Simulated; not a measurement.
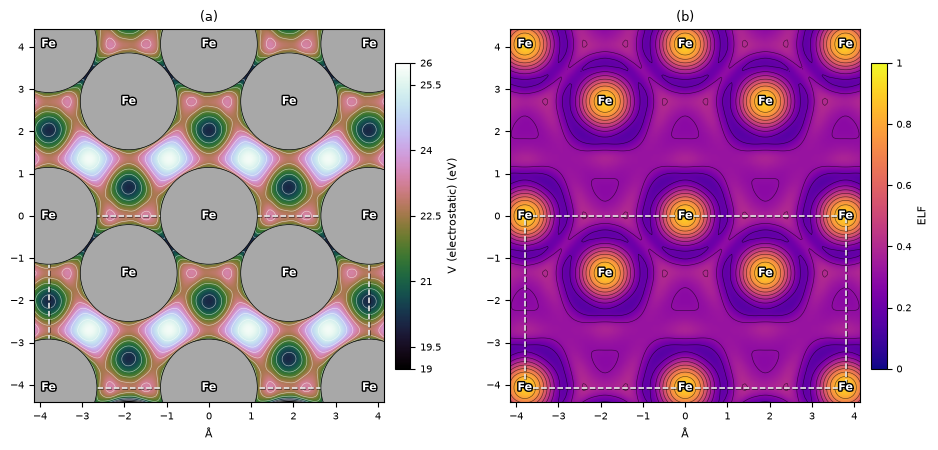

Fe. (a) electrostatic potential energy of an electron; (b) ELF on the (11̄0) plane of the calculation cell. Grey discs cover the atomic cores in the potential map.

Space group P6₃/mmc; computed pressure about 32 GPa in this cell; the program warned that a starting moment wasn't kept; spin-polarised, but the moments vanished.

Level of theory: DFT, PBEsol, PAW with the program's default frozen-core files, scalar-relativistic.

Core electrons are frozen (PAW), and the valence fields are smoothed inside the atomic spheres.

Question: Interpret the plot.

Answer:
- The plane passes through Fe nuclei.
- Fe–Fe (2.33 Å): the ELF is about 0.30 at the midpoint (no shared electron pair shows on this line).
- The features right at Fe lie inside the PAW spheres, where the map follows smoothed inner orbitals and isn't to be read closely.
- Outside the cores the potential energy rises away from the atoms and is highest about 1.6 Å from the nearest atoms; its zero is arbitrary.

Question: Does the calculation give a band gap?

Answer: It is metallic or semimetallic at this level of theory: no gap opens.

The run behind this (4 atoms in its input) needed 8.6 s of wall time on 2 threads of AMD EPYC 9R45 (Zen 5), with a peak memory of 0.48 GiB. Launch command: `dft run input.yaml --threads 2 --pin off --max-ram 6144MiB --backend cpu --events-out ev --progress --plain --runs-dir out`. The host was shared, and the program was a development build.
